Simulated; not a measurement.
# Heat capacity of GaN from its phonons

GaN, hexagonal, space group P6₃mc (No. 186), with a = 3.218 Å and c = 5.243 Å. The phonons behind the curve were computed with PBE by linear response on a 3 × 3 × 2 mesh of wavevectors (a plane-wave cutoff of 420 eV and 9 × 9 × 6 k-points), at the computed lattice constants.

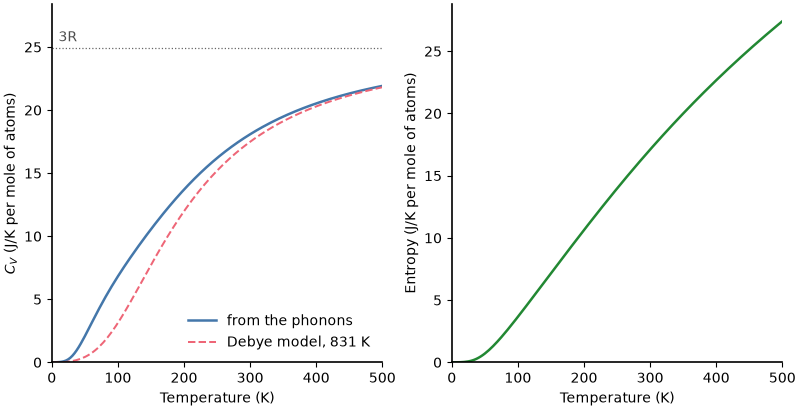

At 300 K the heat capacity is 18.1 J/K per mole of atoms, 73 % of the classical 3R = 24.9. Half of 3R is reached at 179 K. The highest phonon frequency is 696 cm⁻¹, which corresponds to 1001 K: far below that temperature the stiffest modes are hardly excited. The dashed line is a Debye model with 831 K, taken from the second moment of the spectrum. It departs most near 100 K, where it is 3.7 J/K lower than the sum over the computed modes. The vibrational entropy at 300 K is 17.1 J/K per mole of atoms. All of this is harmonic, at constant volume.

The run (DFPT phonons, PBE, GaN, 4 atoms, k-mesh 9×9×6, cutoff 420 eV, q-mesh 3×3×2) took 5.2 min on 4 threads of Arm Neoverse V1, shared host.
